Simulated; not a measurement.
# SiGeO (triplet): one geometry, many settings

Aim: run SiGeO (triplet) at one geometry under a spread of methods and options, and see what each costs and gives.

The runs use an electronic-structure code, Gaussian basis; the settings change from run to run.

20 further runs of the same task are left out: 13 that didn't finish, 7 set aside as unsound or not needed.

### Step 1. The geometry

The geometry is a PBE0/def2-TZVP stationary point (not a proven minimum) of the parent state, kept for this charge and spin. No spin-orbit coupling is included. The filled d shell of Ge may be among the frozen orbitals whatever the setting's name suggests; the logs give the count.

3 atoms, charge 0, spin multiplicity 3.

Atoms are counted from 1 here; the program's logs count them from 0.

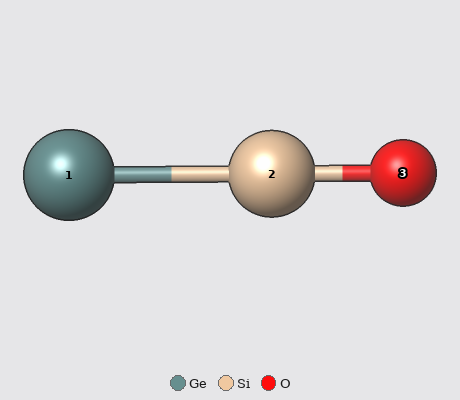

The structure; germanium teal, silicon light orange, oxygen red; atoms are numbered from 1 in the order of the file.

As a file:

```csv
atom,x (Å),y (Å),z (Å)
Ge1,0.00000,0.00000,2.06620
Si2,0.00000,0.00000,-0.27450
O3,0.00000,0.00000,-1.79170
```

### Step 2. MP2 on ROHF/def2-SVP

File in.yaml:

```yaml
crystal:
  periodic: [false, false, false]
  atoms:
    - {symbol: Ge, position_ang: [0.000000, 0.000000, 2.066200]}
    - {symbol: Si, position_ang: [0.000000, 0.000000, -0.274500]}
    - {symbol: O, position_ang: [0.000000, 0.000000, -1.791700]}
basis:
  gaussian: {orbitals: def2-SVP}
magnetization: {spin_polarized: false, initial_magnetization: 2}
correlation: {method: mp2, electrons: valence}
```

Command:

```bash
dft run in.yaml --threads 1 --pin off --events-out ev --progress --plain --max-ram 2393MiB
```

Standard output:

```text
Functional definition: HF
  name "HF"
  cite "Fock, Z. Phys. 61, 126 (1930) doi:10.1007/BF01340294"
  parent pbe
  exchange = exact_x
  correlation = 0
610 factors; integrals over basis functions are off by at most 6.3e-4 eV
mean field evaluation 1: about -66354.9785 eV, gradient 4.5e1 eV
mean field evaluation 2: about -66354.9804 eV, gradient 4.5e1 eV
mean field evaluation 4: about -66359.8821 eV, gradient 1.0e1 eV
mean field evaluation 8: about -66360.3546 eV, gradient 3.6e-1 eV
mean field evaluation 16: about -66357.7649 eV, gradient 7.0e0 eV
mean field -66360.35592306 eV, -2438.6980995075 hartree, gradient 1.7e-6 eV, S^2 2.000000; 0 other end points of the search recorded, 0 dependent functions left out
mean field evaluation 32: about -66355.1348 eV, gradient 3.2e1 eV
mean field evaluation 64: about -66360.2897 eV, gradient 2.1e0 eV
15 core orbitals not correlated: weight in the atoms' cores, before any rotation towards them, 1.000 or more for the frozen orbitals, at most 0.000 for the correlated occupied ones
reference -66360.35592306 eV, -2438.6980995075 hartree; 13, 11 occupied and 36, 38 virtual orbitals, 610 factors
second order -12.63286149 eV of doubles, -0.06082185 eV of singles
Total energy: -66373.04960640 eV, -2439.1645837664 hartree
```

Run time: 3.3 s. Hardware: 1 thread of Arm Neoverse V1, shared host.

### Step 3. CCSD(T) on ROHF/6-31G

Changes to in.yaml since step 2:

```diff
@@ -7,4 +7,6 @@
 basis:
-  gaussian: {orbitals: def2-SVP}
+  gaussian: {orbitals: 6-31G}
 magnetization: {spin_polarized: false, initial_magnetization: 2}
-correlation: {method: mp2, electrons: valence}
+correlation: {method: ccsd_t, electrons: outside_noble_gas, diis_vectors: 1}
+accuracy: high
+output: {forces: true}
```

Launched as before.

Standard output, shortened:

```text
Functional definition: HF
  name "HF"
  cite "Fock, Z. Phys. 61, 126 (1930) doi:10.1007/BF01340294"
  parent pbe
[...]
839 factors; integrals over basis functions are off by at most 4.2e-9 eV
[...]
mean field -66359.86306149 eV, -2438.6799871790 hartree, gradient 2.2e-8 eV, S^2 2.000000; 11 other end points of the search recorded, 0 dependent functions left out
[...]
determinant -66359.86306149 eV, -2438.6799871790 hartree, with singles and doubles -66366.17792792 eV, -2438.9120542401 hartree
determinant -66356.94304109 eV, -2438.5726784087 hartree, with singles and doubles -66363.48037780 eV, -2438.8129211015 hartree
determinant -66356.74378729 eV, -2438.5653559665 hartree, with singles and doubles -66362.90867384 eV, -2438.7919113687 hartree
determinant -66356.72902552 eV, -2438.5648134815 hartree, with singles and doubles -66362.19054729 eV, -2438.7655207047 hartree
[...]
20 core orbitals not correlated: weight in the atoms' cores, before any rotation towards them, 0.999 or more for the frozen orbitals, at most 0.001 for the correlated occupied ones
reference -66359.86306149 eV, -2438.6799871790 hartree; 8, 6 occupied and 23, 25 virtual orbitals, 839 factors
second order -6.31998815 eV of doubles, -0.03425910 eV of singles
cycle   1  -6.31756382 eV  change   -2.7e-3 eV  update   2.9e-3
[...]
cycle  48  -6.31789795 eV  change    1.1e-9 eV  update  9.5e-10
perturbative correction -0.33607724 eV, -0.0123506107 hartree
[...]
Total energy: -66366.51703668 eV, -2438.9245162569 hartree
Atom 0 at     0.000000     0.000000     2.066200 Å, force    -0.000000    -0.000000     1.564298 eV/Å
Atom 1 at     0.000000     0.000000    -0.274500 Å, force     0.000000     0.000000     3.957781 eV/Å
Atom 2 at     0.000000     0.000000    -1.791700 Å, force    -0.000000    -0.000000    -5.522079 eV/Å
Dipole moment:     0.000000    -0.000000     0.420260 e Å
```

Run time: 21 s. Hardware: 1 thread of Arm Neoverse V1, shared host.

From the report: correlation -6.6540 eV; T1 0.036; largest double amplitude 0.06.

### Step 4. CCSD(T) on UHF/cc-pVDZ

File in.yaml:

```yaml
crystal:
  periodic: [false, false, false]
  atoms:
    - {symbol: Ge, position_ang: [0.000000, 0.000000, 2.066200]}
    - {symbol: Si, position_ang: [0.000000, 0.000000, -0.274500]}
    - {symbol: O, position_ang: [0.000000, 0.000000, -1.791700]}
basis:
  gaussian: {orbitals: cc-pVDZ, fitting: {mean_field: def2-universal-jkfit}}
magnetization: {spin_polarized: true, initial_magnetization: 2}
correlation: {method: ccsd_t, electrons: outside_noble_gas, diis_vectors: 12}
```

The command is unchanged.

Standard output, shortened:

```text
Functional definition: HF
  name "HF"
  cite "Fock, Z. Phys. 61, 126 (1930) doi:10.1007/BF01340294"
  parent pbe
[...]
471 factors; integrals over basis functions are off by at most 9.0e-2 eV
[...]
mean field -66371.09854393 eV, -2439.0928835429 hartree, gradient 2.6e-6 eV, S^2 2.026521; 3 other end points of the search recorded, 0 dependent functions left out
determinant -66371.09854393 eV, -2439.0928835429 hartree, with singles and doubles -66380.50001265 eV, -2439.4383811461 hartree
determinant -66368.13261960 eV, -2438.9838878344 hartree, with singles and doubles -66377.55265392 eV, -2439.3300677106 hartree
20 core orbitals not correlated: weight in the atoms' cores, before any rotation towards them, 1.000 or more for the frozen orbitals, at most 0.000 for the correlated occupied ones
reference -66371.09854393 eV, -2439.0928835429 hartree; 8, 6 occupied and 31, 33 virtual orbitals, 471 factors
second order -8.96943469 eV of doubles, -0.00000000 eV of singles
cycle   1  -9.40209784 eV  change   -6.3e-4 eV  update   1.9e-3
[...]
cycle   8  -9.40253803 eV  change    1.0e-5 eV  update   6.5e-6
perturbative correction -0.43499101 eV, -0.0159856246 hartree
Total energy: -66380.93607297 eV, -2439.4544060670 hartree
```

Wall time 8.5 s (1 thread of Arm Neoverse V1, shared host).

From the report: ⟨S²⟩ of the determinant 2.027 (pure triplet: 2.00); correlation -9.8375 eV; T1 0.031; largest double amplitude 0.06.

### Step 5. NEVPT2(4,8)/6-31G

File in.yaml:

```yaml
crystal:
  periodic: [false, false, false]
  atoms:
    - {symbol: Ge, position_ang: [0.000000, 0.000000, 2.066200]}
    - {symbol: Si, position_ang: [0.000000, 0.000000, -0.274500]}
    - {symbol: O, position_ang: [0.000000, 0.000000, -1.791700]}
basis:
  gaussian: {orbitals: 6-31G}
magnetization: {spin_polarized: false, initial_magnetization: 2}
correlation: {method: sc_nevpt2, electrons: outside_noble_gas, active_space: {window: {electrons: 4, orbitals: 8}}}
```

Same command.

Standard output, shortened:

```text
Functional definition: HF
  name "HF"
  cite "Fock, Z. Phys. 61, 126 (1930) doi:10.1007/BF01340294"
  parent pbe
[...]
466 factors; integrals over basis functions are off by at most 2.5e-4 eV
[...]
mean field -66359.86277922 eV, -2438.6799768059 hartree, gradient 2.4e-6 eV, S^2 2.000000; 8 other end points of the search recorded, 0 dependent functions left out
reference -66359.86277922 eV, -2438.6799768059 hartree; 28, 26 occupied and 23, 25 virtual orbitals, 466 factors
state -66360.68502639 eV, -2438.7101938320 hartree
state -66360.68502639 eV, -2438.7101938320 hartree; corrected -66365.94855013 eV, -2438.9036247618 hartree
state -66360.64463661 eV, -2438.7087095349 hartree
state -66360.64463661 eV, -2438.7087095349 hartree; corrected -66366.20924584 eV, -2438.9132051524 hartree
state -66360.64463661 eV, -2438.7087095349 hartree; corrected -66366.20924584 eV, -2438.9132051524 hartree
the orbitals are reached from a further start. From the first start the search ends at -66360.68501941 eV, -2438.7101935756 hartree
WARN: the results are in doubt because another end's mean lies 0.040 eV lower, and its corrected mean 0.261 eV higher
Total energy: -66366.20924584 eV, -2438.9132051524 hartree
In doubt: another end's mean lies 0.040 eV lower, and its corrected mean 0.261 eV higher
```

Run time: 22 s. Hardware: 1 thread of Arm Neoverse V1, shared host.

From the report: 784 determinants; active occupations 1.95, 0.99, 0.99, 0.03, 0.02, 0.02, 0.00, 0.00. Mind the lines of doubt at the end of the log.

### Step 6. The runs in one table

 † marks a result that the program doubts.

```
                 level         correlated  functions  energy (eV)   time
  MP2 on ROHF/def2-SVP            valence         64  -66373.0496  3.3 s
 CCSD(T) on ROHF/6-31G  outside noble gas         51  -66366.5170   21 s
CCSD(T) on UHF/cc-pVDZ  outside noble gas         59  -66380.9361  8.5 s
   NEVPT2(4,8)/6-31G †  outside noble gas         51  -66366.2092   22 s
```

### Step 7. Results

```
quantity                        value
    runs                            4
quickest  MP2 on ROHF/def2-SVP, 3.3 s
 slowest    NEVPT2(4,8)/6-31G †, 22 s
```

**Reading.** Total energies in different bases, with other cores or another treatment of relativity can't be set against each other. NEVPT2(4,8)/6-31G † took 6 times as long as MP2 on ROHF/def2-SVP; the jobs differ in more than the method.
